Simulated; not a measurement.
# The substitutional impurity Al_Hf in HfO2 (P2_1/c) at charge 0, part 2 of 2

Aim: the structure, spin and electronic states of Al_Hf in HfO2 (P2_1/c) with charge 0. The model is a cell of 96 host atoms with 1 Hf taken out and 1 Al put in.

Plane-wave PAW DFT, r2SCAN; relaxation and single points of a defect supercell.

So far: Set-up; Relaxation, r2SCAN.

### 3. Levels and charges at this geometry

Level of this step: plane-wave PAW DFT, r2SCAN; single point of a neutral defect supercell on the structure relaxed with r2SCAN; PAW set soft_1.

The relaxed structure is kept and the sampling changed to a 2×2×2 shifted mesh. This run also reports how far each state near the gap is spread, and the spin density at the nuclei.

The sampling is now a 2×2×2 shifted mesh.

Contents of q0_M1.point/input.yaml:

```yaml
crystal:
  checkpoint: "../q0_M1.relax.run"
  host: checkpoint
basis:
  ecutwfc: 500
  xc_grid: 2
hamiltonian:
  xc: r2scan
  pseudopotentials: { kind: paw, paw: { folder: soft_1 } }
kpoints:
  mp_grid: { grid: [2, 2, 2], shift: [0.5, 0.5, 0.5] }
magnetization:
  spin_polarized: true
  initial_magnetization: 1
  spin_locking: { lock_magnetization: hard }
scf:
  occupations: { method: fermi_dirac, width: 0.01 }
  max_iter: 80
output:
  forces: true
  eigenvalues: true
  charged_corrections:
    epsilon: [[5.04, 0.0, 0.14], [0.0, 5.07, 0.0], [0.14, 0.0, 4.75]]
    static_epsilon: [[20.65, 0.0, 1.35], [0.0, 18.84, 0.0], [1.35, 0.0, 15.26]]
    defect_position: [0.638089, 0.520914, 0.604131]
  eigenstates: { localisation: true }
  populations: true
  efg: {}
checkpoint:
  read: "../q0_M1.relax.run"
  write: "../q0_M1.point.run"
  compress: false
  write_wavefunctions: false
  write_every: 100000
```

The run is started by

```
dft run input.yaml --threads 5 --pin off --max-ram 37683MiB --backend cuda --events-out ev --progress --plain --runs-dir out
```

Numbers of over 12 decimals in the logs are rounded to 6 here.

Log:

```text
[...]
crystal.checkpoint: the structure is that of <dir>, a `relax` run, at its step 14: its result, under r2scan at a charge of 0 e; 96 atoms read, 0 with a starting moment; crystal.structure_sha256 for this input is
Hf: output.efg is read without spin–orbit coupling, which moves field gradients at and beside such atoms by some per cent and up to a factor of two; PAW files take it under magnetization.noncollinear and magnetization.spin_orbit
[...]
concurrent solve slots: 4 of 5 are kept, ahead of what memory takes: no pass of the eigensolver takes more rounds on 4
[...]
GPU FFT provider: cuFFT
GPU libraries: cuBLAS 13.8.2, cuFFT 12.4.0, cuSOLVER 12.3.4
Crystal: 96 atoms, lattice volume = 1107.655 Å³
Basis set: ecut = 500 eV, 28081 PW (Γ), exchange–correlation on 150×160×160 points (8 copies of the dense FFT grid, shifted against one another)
Bands: 717, of which v1, the nominal top of the filled ones, is band 597 counted from 1 (596 counted from 0)
Symmetry: 1 space group operations
[...]
k-points: 4 of 8 (time reversal used)
[...]
Stability of the state it starts from, as read at its close in the collinear treatment: not read, because the mixer in use, unlike msr1, does not test its closes by its own steps (another_mixer); its run was given moments
Starting moments: Σ|m| = 1 μB on 96 of 96 sites; this step starts from the density that it was given
[...]
GPU buffer pool allocated for 480000 grid points (all kernels)
[...]
SCF iter   9: F=-524870.266510 eV  HF=-524870.266510 eV  |F-HF|=1.63e-9  |Δ(HF+E_count)|=   9.78e-9  Δρ=5.95e-7 (↑4.94e-7 ↓5.95e-7)  dr2=7.43e-9  dr2_τ=1.31e-10  dr2_m=3.95e-10  M=1.000 μB ∫|m|=1.201 μB  ethr=6.68e-12  ⟨swp⟩=3.0  Hψ=15306  notcnv=0
SCF 1 converged in 9 iterations: F = -524870.266510 eV  dr2 = 7.43e-9
[...]
some or all of what a close reads of its open shells is tried by no SCF: some or all of their fillings by name were not asked, since the model of its bands would take too long in so large a cell. [...]
this state was not tested for a lower state beside it, because the mixer in use, unlike msr1, does not test its closes by its own steps (another_mixer; see scf.mixing.algorithm and scf.lower_state_search)
SCF converged after 9 iterations
Magnetization: 1.0000 μB (597.0000 up, 596.0000 down)
Absolute magnetization: 1.2035 μB (∫|ρ↑−ρ↓|, with the PAW one-centre terms)
[...]
Per-site moments (μB) at R_I (Å): [(-9.692997269807246e-6, 0.840609), (-0.00151371, 0.842201), (-0.000158577, 0.843026), [... 93 left out ...]
Free energy (F): -524870.266510 eV
[...]
Internal energy: -524870.266510 eV  (E = F + TS)
E sigma→0 (E₀):  -524870.266510 eV
Fermi energy:    12.496533 (↑ 14.643817, ↓ 12.494448) eV
[...]
--- Forces (eV/Å), atoms counted from 1 ---
  atom   1  Hf    -0.00129627    -0.00226757    -0.00955192
  atom   2  Hf    -0.00497368     0.00053889    -0.00062860
  [... 19 atoms left out ...]
  atom  22  O      0.00072219    -0.00012945    -0.00268323
  [... 30 atoms left out ...]
  atom  53  O      0.00408824     0.00734294     0.00450763
  [... 14 atoms left out ...]
  atom  68  O     -0.00055164     0.00455942    -0.00094903
  [... 4 atoms left out ...]
  atom  73  Hf     0.00952625     0.00280528    -0.00294979
  [... 10 atoms left out ...]
  atom  84  O     -0.00280549    -0.00072343    -0.00104356
  [... 3 atoms left out ...]
  atom  88  Al    -0.00598810     0.00010759    -0.00263450
  [... 1 atom left out ...]
  atom  90  O      0.00508214    -0.00542507    -0.00519604
  atom  91  O      0.00608823    -0.00794709     0.00557539
  [... 1 atom left out ...]
  atom  93  O     -0.00053710    -0.00017537     0.00195579
  [... 3 atoms left out ...]
  max |Σ_I F_I| component: 9.13e-4 eV/Å
--- PAW observables at the nuclei: V_zz in 10²¹ V/m², potentials from the cell's mean, atoms counted from 1 ---
  [... 2 lines on atoms farther from the defect left out ...]
  atom   2  Hf V_zz =   +14.008735   η = 0.1640   by run symmetry: allowed
            electrostatic potential = -14184.826342 V   contact ρ = 8672077.700318 e/Å³   contact ρ_s (e/Å³): all electrons -0.143747, valence -0.134207
  [... 38 lines on atoms farther from the defect left out ...]
  atom  22  O  V_zz =    +1.987925   η = 0.8757   by run symmetry: allowed
[...]
atom  53  O  V_zz =    +2.042308   η = 0.4933   by run symmetry: allowed
[...]
atom  68  O  V_zz =    +2.784384   η = 0.3352   by run symmetry: allowed
[...]
atom  73  Hf V_zz =   +14.825530   η = 0.3676   by run symmetry: allowed
[...]
atom  84  O  V_zz =    -0.927595   η = 0.5864   by run symmetry: allowed
[...]
atom  88  Al V_zz =    +1.629948   η = 0.5135   by run symmetry: allowed
[...]
atom  90  O  V_zz =    -3.422655   η = 0.1826   by run symmetry: allowed
[...]
atom  91  O  V_zz =    +1.673968   η = 0.7151   by run symmetry: allowed
[...]
atom  93  O  V_zz =   +16.192729   η = 0.3691   by run symmetry: allowed
[...]
--- Band table (eV; the first three rows and the last of 8) ---
[...]
[... further k-points left out ...]
--- Löwdin populations: 96 sites ---
  site symbol       q [e]    m [muB]
     0     Hf     24.4909    -0.0002
     1     Hf     24.4850    -0.0065
  [... 19 atoms left out ...]
    21      O      6.7125     0.1014
  [... 30 atoms left out ...]
    52      O      6.7390     0.0009
  [... 14 atoms left out ...]
    67      O      6.7583     0.0053
  [... 4 atoms left out ...]
    72     Hf     24.4764    -0.0039
  [... 10 atoms left out ...]
    83      O      6.7047     0.0474
  [... 3 atoms left out ...]
    87     Al      1.7689    -0.0166
  [... 1 atom left out ...]
    89      O      6.6772     0.0244
    90      O      6.7618     0.0075
  [... 1 atom left out ...]
    92      O      6.5086     0.6921
  [... 3 atoms left out ...]
  spilling = 0.002757 (of n_electrons = 1193.000000)
```

Wall time 46 s (1 × NVIDIA H100 80GB HBM3 with 5 threads of AMD EPYC 7R13 (Zen 3), shared host); peak memory 5.2 GiB.

Under r2SCAN at a 2×2×2 shifted mesh the largest force component on this structure is 0.01 eV/Å.

States next to the filling edge at the first k-point, on the run's own zero (eigenstates.tsv). The participation number counts the atoms that a state is spread over, of 96; bands count from 0.

| spin | band | energy (eV) | occupation | participation | largest share on | share |
| --- | --- | --- | --- | --- | --- | --- |
| down | 590 | 11.879 | 1.00 | 39.7 | O21 | 0.06 |
| down | 591 | 11.950 | 1.00 | 49.1 | O22 | 0.04 |
| down | 592 | 11.986 | 1.00 | 41.3 | O21 | 0.05 |
| down | 593 | 12.078 | 1.00 | 20.8 | O90 | 0.15 |
| down | 594 | 12.136 | 1.00 | 22.9 | O90 | 0.15 |
| down | 595 | 12.257 | 1.00 | 20.2 | O95 | 0.11 |
| down | 596 | 12.727 | 0.00 | 2.8 | O93 | 0.58 |
| down | 597 | 17.089 | 0.00 | 60.0 | Hf50 | 0.04 |
| down | 598 | 17.159 | 0.00 | 61.6 | Hf14 | 0.03 |
| down | 599 | 17.278 | 0.00 | 65.0 | Hf38 | 0.03 |
| down | 600 | 17.414 | 0.00 | 57.3 | Hf39 | 0.05 |
| up | 591 | 11.862 | 1.00 | 39.2 | O59 | 0.07 |
| up | 592 | 11.929 | 1.00 | 52.0 | O91 | 0.04 |
| up | 593 | 11.969 | 1.00 | 37.5 | O21 | 0.07 |
| up | 594 | 12.054 | 1.00 | 12.3 | O90 | 0.24 |
| up | 595 | 12.126 | 1.00 | 24.1 | O34 | 0.07 |
| up | 596 | 12.254 | 1.00 | 20.5 | O95 | 0.10 |
| up | 597 | 17.088 | 0.00 | 59.9 | Hf50 | 0.04 |
| up | 598 | 17.157 | 0.00 | 60.8 | Hf37 | 0.03 |
| up | 599 | 17.274 | 0.00 | 64.0 | Hf39 | 0.03 |
| up | 600 | 17.399 | 0.00 | 53.3 | Hf39 | 0.06 |
| up | 601 | 17.458 | 0.00 | 51.2 | Hf25 | 0.05 |

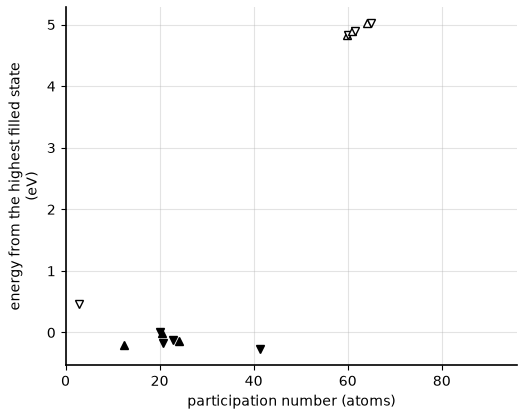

States next to the filling edge at the first k-point: energy against spread. Filled marks are occupied, open marks empty; triangles up and down are the spins.

Under r2SCAN at the first k-point of a 2×2×2 shifted mesh, the highest filled state is spin down, spread over 20 of 96 atoms, and the lowest empty one, 0.47 eV above it, is spin down, spread over 3 of 96 atoms.

Valence electrons by atom (Löwdin), nearest atoms first, with the excess over far atoms of the same element, which can also hold differences between inequivalent host sites (the log counts sites from 0):

```csv
atom,distance from the centre (Å),electrons,excess
Al88,0.32,1.769,-
O93,1.82,6.509,-0.194
O68,1.94,6.758,0.055
O91,1.97,6.762,0.059
O22,2.02,6.712,0.010
O84,2.10,6.705,0.002
O53,2.21,6.739,0.036
O90,2.56,6.677,-0.026
```

The largest moments in the atoms' spheres: O93 0.59, O22 0.09, O96 0.06, O84 0.04, O46 0.04, O90 0.02 μB.

Isotropic hyperfine couplings from the contact spin densities (Fermi contact term with core polarisation, no dipolar part), the largest:

| atom | isotope | distance from the centre (Å) | contact spin density (e/Å³) | A (MHz) |
| --- | --- | --- | --- | --- |
| O93 | 17O | 1.82 | 0.704 | -63.2 |
| Al88 | 27Al | 0.32 | -0.108 | -18.6 |
| Hf39 | 177Hf | 3.91 | -0.506 | -13.6 |
| Hf85 | 177Hf | 3.44 | -0.499 | -13.4 |
| O22 | 17O | 2.02 | 0.148 | -13.3 |
| O96 | 17O | 3.74 | 0.109 | -9.8 |
| O46 | 17O | 4.35 | 0.0512 | -4.6 |
| Hf2 | 177Hf | 3.32 | -0.144 | -3.9 |
| O84 | 17O | 2.10 | 0.0411 | -3.7 |
| Hf15 | 177Hf | 3.90 | -0.0733 | -2.0 |

From the caveats of place-levels on the r2SCAN run of this state at a 2×2×2 shifted mesh, each cut to its opening words:

- charge 0 (1 μB): the far atoms show a dipole or second moment of the defect's charge, for which the correction takes or leaves out 0.111 eV: further moments aren't read, and [...]
- charge 0 (1 μB): its displacements don't fall off away from the defect: farther atoms stand 0.02 Å off the host's places
- charge 0 (1 μB): flagged: stability check not made

### 4. Summary of results

```
charge                                                                 : 0
total moment                                                           : 1.00 μB, locked in the input
energy gained in the first finished relaxation of this state as set up : 2.67 eV, from the randomly displaced start
largest displacement from the ideal sites                              : 0.32 Å
neighbours of Al88                                                     : O 1.85, O 1.94, O 1.97, O 2.02, O 2.03, O 2.04 Å
move of Al88 off its site                                              : 0.32 Å
highest filled state at the first k-point                              : spin down, spread over 20 of 96 atoms
lowest empty state at the first k-point                                : 0.47 eV above it, spin down, spread over 3 of 96 atoms
largest moment in an atom's sphere                                     : 0.59 μB on O93
largest contact hyperfine coupling                                     : -63 MHz (17O, O93)
```

What this shows: At charge 0 the cell relaxes by 2.67 eV from its start (a figure that depends in part on that start) in its first finished relaxation; after the last one (r2SCAN) atoms stand up to 0.32 Å from the ideal sites; at the first k-point the highest filled state is spread over 20 of 96 atoms and the lowest empty one lies 0.47 eV above it. place-levels (r2SCAN) holds charge 0 at 1 μB, and puts (+1/0) at 0.06 eV (no change of the lowest state) and (0/−1) at 0.05 eV (no change of the lowest state) above the valence top, with a gap of 4.60 eV. The energy fell by 2.666 eV from the randomly displaced start; against the sites as typed, Al88 ends farthest off, by 0.32 Å, once the mean shift is taken out. Limits: r2SCAN makes the gap too small and tends to spread out bound carriers; spin–orbit coupling, which can matter with heavy atoms, is left out.

[Logs are printed without paths, hosts, clocks, repeated set-up lines and the standing remarks that a program may print on its own settings, such as how far it seeks lower states.]

[Hosts, paths, dates, database ids (printed as entryN), source tags and the programs' standing remarks are cut or masked in the printed files.]

[A defect's name tells the site on which it was built; relaxed atoms can leave that site.]

[For some hosts the program warned that the k-mesh of the response run may be too coarse for force constants and the static dielectric constant; such warnings are not shown here.]
